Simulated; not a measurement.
Single-point calculation of RbSrCl3

System: RbSrCl3 (P1, 10 atoms in the cell).
Method: DFT PBE, scalar-relativistic, plane waves, PAW, no spin polarisation.

The structure derives from a Materials Project entry. Figures and captions count atoms from 1; the log counts them from 0 in places.

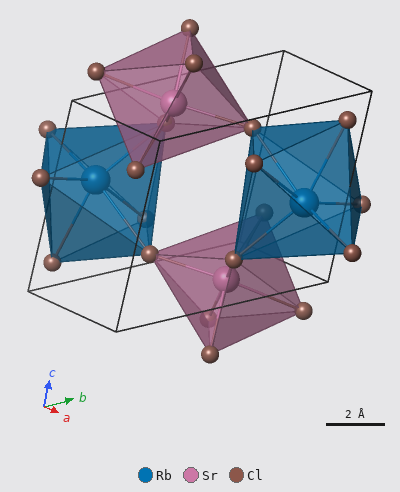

Figure 1. The input geometry (polyhedral view of the cell of the calculation, set on other vectors, seen slightly off an axis; polyhedra are completed across the faces of the cell).

**Input file**
```yaml
crystal:
  lattice:
    - [-3.8373796632, 6.6465365447, 0.0]
    - [-7.6747593264, 0.0, 0.0]
    - [-3.8373796632, 2.2155121816, 7.1397115336]
  atoms:
    - { symbol: Rb, position: [0.8591951, 0.8591951, 0.4224147] }
    - { symbol: Rb, position: [0.1408049, 0.1408049, 0.5775853] }
    - { symbol: Sr, position: [0.65636291, 0.65636291, 0.03091127] }
    - { symbol: Sr, position: [0.34363709, 0.34363709, 0.96908873] }
    - { symbol: Cl, position: [0.05490514, 0.46851789, 0.77154614] }
    - { symbol: Cl, position: [0.70503083, 0.05490514, 0.77154614] }
    - { symbol: Cl, position: [0.46851789, 0.70503083, 0.77154614] }
    - { symbol: Cl, position: [0.94509486, 0.53148211, 0.22845386] }
    - { symbol: Cl, position: [0.53148211, 0.29496917, 0.22845386] }
    - { symbol: Cl, position: [0.3054268962, 0.9304302512, 0.2287911617] }
basis:
  ecutwfc: 420
  fft_grid_basis: typed
kpoints:
  mp_grid: { grid: [6, 6, 4] }
hamiltonian:
  xc: pbe
  pseudopotentials: { kind: paw }
scf:
  occupations: { method: gaussian, width: 0.05 }
output:
  forces: true
  stress: true
  eigenvalues: true
  bader: true
  write_density: true
  volumetric_format: npy
```

Hardware: 2 threads of Arm Neoverse N1, 98 GiB of memory available, shared host.

Command:
```bash
dft run input.yaml --threads 2 --pin off --max-ram 4096MiB --backend cpu --events-out ev --progress --plain --runs-dir out
```

**The program's output**
```
Engine: dft, aarch64-unknown-linux-gnu
Pseudopotentials: kind: paw
Pseudopotential: Rb, paw, valence charge 9, recommended cutoff 420 eV (normal), Rb.paw
Pseudopotential: Sr, paw, valence charge 10, recommended cutoff 420 eV (normal), Sr.paw
Pseudopotential: Cl, paw, valence charge 7, recommended cutoff 420 eV (normal), Cl.paw
Functional definition: PBE
  parameter kappa = 0.804
  parameter beta = 0.06672455060314922
  exchange = pbe_x(kappa = kappa, mu = beta*pi^2/3)
  correlation = pbe_c(beta = beta)
Crystal: 10 atoms, lattice volume = 364.201 Å³
Basis set: ecut = 420 eV, 7013 PW (Γ), exchange–correlation on 108×108×120 points (8 copies of the dense FFT grid, shifted against one another)
Bands: 50, of which v1, the nominal top of the filled ones, is band 40 counted from 1 (39 counted from 0)
Symmetry: 1 space group operations
Space group: P1 (ITA 1), of the structure as read, at distance tolerance 7.1e-5 Å
k-points: 76 of 144 (time reversal used)
Non-local potential: Rb, projectors of the file, l = 0: 3, l = 1: 2, l = 2: 2
Non-local potential: Sr, projectors of the file, l = 0: 3, l = 1: 2, l = 2: 2
Non-local potential: Cl, projectors of the file, l = 0: 2, l = 1: 2, l = 2: 2
PAW form: soft (Blöchl's): semilocal exchange-correlation on the pseudo side does not see the compensation charge
PAW one-centre angular grid: Rb, 110 points (default); XC on 64 Gauss nodes
PAW one-centre angular grid: Sr, 110 points (default); XC on 64 Gauss nodes
PAW one-centre angular grid: Cl, 110 points (default); XC on 64 Gauss nodes
Initial density: superposition of atomic densities (neutral atoms: chi_scale 0, normalization atom), corrected by the library's trained network
Initial wavefunctions: pseudopotential atomic-orbital guess
Functional: x = pbe(κ = 0.804, μ = 0.2195149727645171), c = pbe(β = 0.06672455060314922)
SCF iter   1: F=—  HF=-20123.033707 eV  |F-HF|=—  |Δ(HF+E_count)|=         —  Δρ=4.79e-4  dr2=1.61e-3  ethr=1.77e-3  ⟨swp⟩=13.7  Hψ=24599  notcnv=0  defer=4
preconditioner: auto → Resta (q_TF=auto, 2.119 Å⁻¹)  ε∞=2.6  [insulator: Δε(μ)=5.324 eV  Ē_g=13.249 eV  σ=0.050 eV  W_gap=1.00  n_scr=58 (ndim 8)  ℏωp=16.5 eV  f_vac=0.175  D(μ)=0.00/eV (n_scr^D=0)  ε∞_Penn≈2.6]
SCF iter   2: F=—  HF=-20123.034582 eV  |F-HF|=—  |Δ(HF+E_count)|=   8.75e-4  Δρ=2.32e-4  dr2=3.75e-4  ethr=2.01e-6  ⟨swp⟩=3.1  Hψ=9016  notcnv=0  defer=79
SCF iter   3: F=—  HF=-20123.034775 eV  |F-HF|=—  |Δ(HF+E_count)|=   1.93e-4  Δρ=6.97e-5  dr2=3.63e-5  ethr=4.68e-7  ⟨swp⟩=2.0  Hψ=5530  notcnv=0  defer=43
automatic band count: iteration 3 solves 49 bands in place of 50: the levels show a gap, and the empty bands left out lie too high to hold charge; the band table lists the bands solved (type scf.n_extra_bands for more)
SCF iter   4: F=—  HF=-20123.034845 eV  |F-HF|=—  |Δ(HF+E_count)|=   6.97e-5  Δρ=1.93e-5  dr2=2.54e-6  ethr=4.53e-8  ⟨swp⟩=2.0  Hψ=5358  notcnv=0  defer=43
SCF iter   5: F=—  HF=-20123.034847 eV  |F-HF|=—  |Δ(HF+E_count)|=   1.80e-6  Δρ=6.56e-6  dr2=2.72e-7  ethr=3.17e-9  ⟨swp⟩=2.6  Hψ=6178  notcnv=0  defer=43
SCF iter   6: F=-20123.034847 eV  HF=-20123.034847 eV  |F-HF|=1.25e-8  |Δ(HF+E_count)|=   2.44e-7  Δρ=1.63e-6  dr2=1.51e-8  ethr=1.25e-10  ⟨swp⟩=13.1  Hψ=19682  notcnv=0
SCF 1 converged in 6 iterations: F = -20123.034847 eV  dr2 = 1.51e-8
  greatest PAW one-centre occupation: 0.987 electrons in one spin orbital (limit 2), on the Sr atom at site 2 (counted from 0), in its partial waves of l = 0
```

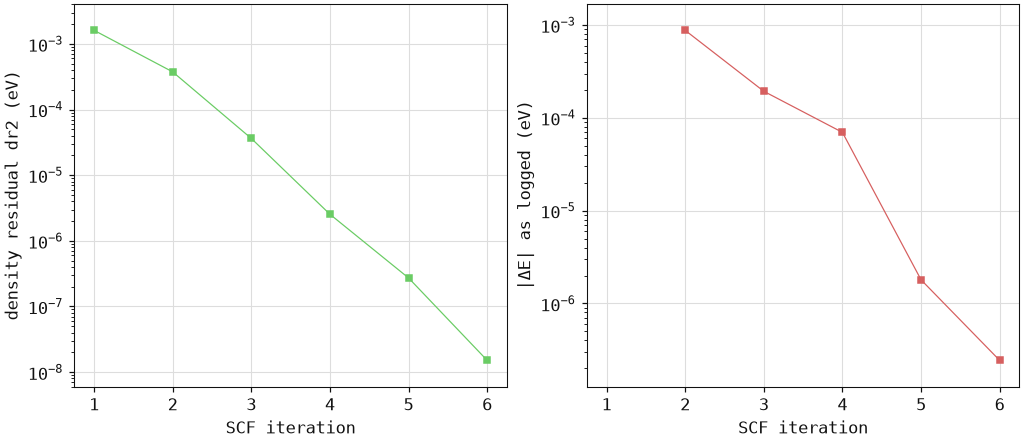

Figure 2. Convergence of the self-consistent field: density residual dr2 and size of the energy change against the SCF iteration. The residual falls at every step.

```
SCF converged after 6 iterations
Free energy (F): -20123.034847 eV
Harris-Foulkes:  -20123.034847 eV  (|F-HF|=1.25e-8)
Internal energy: -20123.034847 eV  (E = F + TS)
E sigma→0 (E₀):  -20123.034847 eV
Fermi energy:    3.137281 eV
--- Per-component energies (eV) ---
  E_band       = -616.097233
  E_kinetic    = 1846.007142
  E_local      = -4674.257307  (includes V_loc(G=0)·N_el)
  E_nonlocal   = 920.982269
  E_hartree    = 1381.808700
  E_xc         = -1255.017960
  E_vxc        = -1335.529189  (∫ρ·V_xc dr)
  E_paw        = -14581.444841  (= ΣΔE_a)
  E_vpaw       = -136.917796  (= ΣTr[D̂ρ^β])
  E_aug_tail   = 0.000534  (compensation charges beyond the density's cutoff)
  E_ewald      = -3761.113385
  E_smearing   = -0.000000  (= −TS)
  E_closure    = -0.000000  (closes the sum)
  Σ components = -20123.034847   (vs F -20123.034847, Δ=0.00e0)
--- Forces (eV/Å), atoms counted from 1 ---
  atom   1  Rb    -0.00252381     0.01036936    -0.02589168
  atom   2  Rb     0.00996516     0.00495718     0.01224951
  atom   3  Sr     0.10650633     0.11825085    -0.07292410
  atom   4  Sr     0.05195563     0.02191805     0.02468217
  atom   5  Cl     0.00411130     0.04998615    -0.00032883
  atom   6  Cl    -0.03009382    -0.01760050    -0.01069701
  atom   7  Cl     0.04357103    -0.01533055     0.00107777
  atom   8  Cl     0.03245568     0.01914191    -0.00088341
  atom   9  Cl     0.01227245     0.00009257    -0.00230102
  atom  10  Cl    -0.22821698    -0.19178476     0.07501660
  max |Σ_I F_I| component: 2.97e-6 eV/Å
--- Stress (GPa, compression-positive) ---
        0.422215       0.079845      -0.123074
        0.079845       0.571390      -0.100088
       -0.123074      -0.100088       0.477369
  P = ⅓ Tr σ = 0.4903 GPa (4.903 kbar)
--- Band table (eV; the first three rows and the last of 76) ---
  k-point 0: bands = ["-31.7375", "-31.6018", "-23.3668", "-23.3517", "-13.9559", "-13.9465", "-13.9346", "-13.7362", "-13.7167", "-13.7142", "-11.7998", "-11.5908", "-11.5735", "-11.4292", "-11.4218", "-11.4033", "-7.5063", "-7.5038", "-7.5015", "-7.4359", "-7.4355", "-7.4333", "-0.8295", "-0.7882", "-0.3537", "-0.3483", "-0.3291", "-0.3147", "-0.2190", "-0.2058", "-0.1796", "0.0763", "0.0912", "0.2190", "0.3140", "0.3479", "0.3582", "0.4268", "0.4309", "0.4722", "5.8004", "7.4121", "7.6268", "7.6595", "7.8484", "7.8704", "8.0573", "8.3529", "8.4046"]
  k-point 1: bands = ["-31.7375", "-31.6018", "-23.3668", "-23.3517", "-13.9560", "-13.9466", "-13.9345", "-13.7362", "-13.7167", "-13.7143", "-11.8031", "-11.5940", "-11.5767", "-11.4251", "-11.4178", "-11.4002", "-7.5062", "-7.5028", "-7.5013", "-7.4390", "-7.4356", "-7.4333", "-0.7976", "-0.7204", "-0.3707", "-0.3620", "-0.3100", "-0.2979", "-0.2432", "-0.2228", "-0.1996", "0.1093", "0.1257", "0.1973", "0.2940", "0.3243", "0.3333", "0.3759", "0.4278", "0.4327", "6.1757", "7.4570", "7.5445", "7.5795", "7.8483", "7.9393", "7.9588", "8.0148", "8.4223"]
  k-point 2: bands = ["-31.7375", "-31.6018", "-23.3668", "-23.3517", "-13.9561", "-13.9467", "-13.9345", "-13.7361", "-13.7166", "-13.7143", "-11.8064", "-11.5971", "-11.5798", "-11.4212", "-11.4139", "-11.3971", "-7.5064", "-7.5024", "-7.5002", "-7.4422", "-7.4356", "-7.4334", "-0.8021", "-0.5690", "-0.3842", "-0.3762", "-0.2770", "-0.2694", "-0.2551", "-0.2503", "-0.2455", "0.0669", "0.1253", "0.1426", "0.2145", "0.3642", "0.3711", "0.3780", "0.3834", "0.4101", "6.9349", "7.1742", "7.4937", "7.5295", "7.6120", "7.7495", "8.0012", "8.0183", "8.3635"]
  k-point 75: bands = ["-31.7375", "-31.6019", "-23.3655", "-23.3530", "-13.9760", "-13.9251", "-13.8894", "-13.7794", "-13.7516", "-13.6938", "-11.6877", "-11.6692", "-11.5681", "-11.4744", "-11.4496", "-11.3566", "-7.5117", "-7.4822", "-7.4750", "-7.4624", "-7.4565", "-7.4269", "-0.7444", "-0.6300", "-0.4645", "-0.4329", "-0.4007", "-0.3135", "-0.2367", "-0.0653", "-0.0376", "0.0312", "0.0820", "0.1713", "0.2158", "0.3090", "0.3107", "0.3540", "0.4293", "0.4536", "7.0782", "7.2195", "7.2233", "7.3158", "7.5506", "7.6804", "8.1945", "8.2938", "8.4510"]
--- Bader charges: 10 sites ---
  site symbol  charge [e]  shift [e]
     0     Rb      0.8627     0.0000
     1     Rb      0.8627     0.0000
     2     Sr      1.5905     0.0000
     3     Sr      1.5974     0.0000
     4     Cl     -0.8196     0.0000
     5     Cl     -0.8191     0.0000
     6     Cl     -0.8185     0.0000
     7     Cl     -0.8192     0.0000
     8     Cl     -0.8190     0.0000
     9     Cl     -0.8178     0.0000
  estimated error of the sums over rays = 2.3e-4 e
```

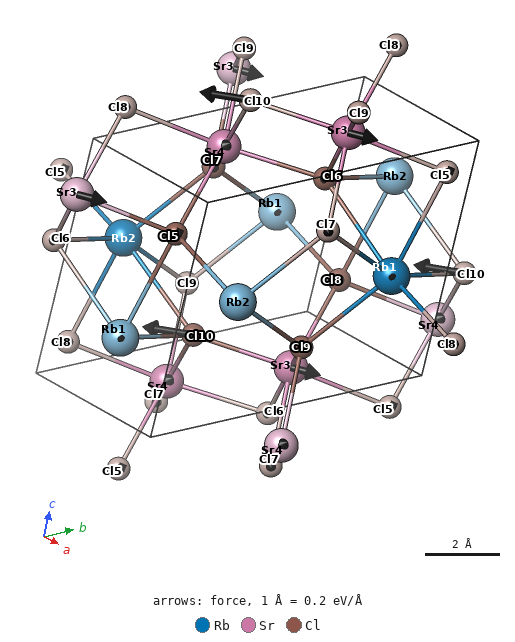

Figure 3. Forces on the atoms as black arrows (ball-and-stick view of the cell of the calculation, set on other vectors, seen slightly off an axis; neighbours outside the cell are drawn fainter; atoms are numbered from 1 in the order of the input); the smallest are left out. The largest act on Cl10 (0.31 eV/Å); Sr3 (0.18 eV/Å). The geometry is not a stationary point of this energy.

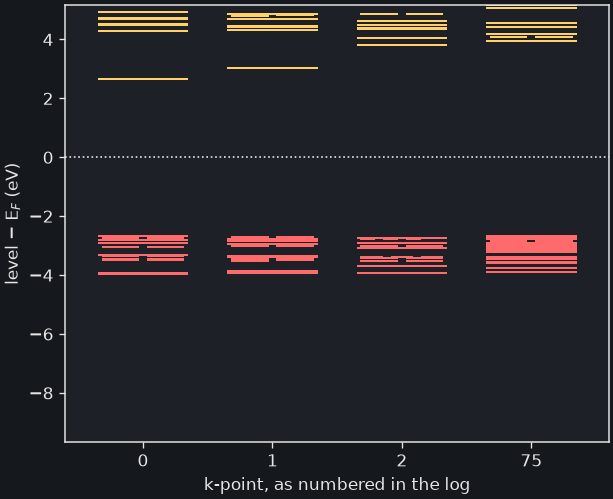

Figure 4. Kohn–Sham levels near the Fermi level (dotted) at the few k-points that the log prints; levels within 0.02 eV of each other stand side by side. Among these points the highest filled and lowest empty levels are 5.33 eV apart, which is the gap on the mesh.

**Key numbers**

| quantity | value |
| --- | --- |
| outcome | converged |
| space group (tolerance 0.01 Å) | P1 (1) |
| electrons treated | 80 |
| free energy | −20123.0348 eV |
| Fermi energy | 3.137 eV |
| gap on the k-point mesh | 5.33 eV |
| pressure | 0.49 GPa |
| largest force (length of the vector) | 0.307 eV/Å |
| wall time | 2.4 min (CPU time 4.8 min) |
| peak memory | 1.1 GiB |
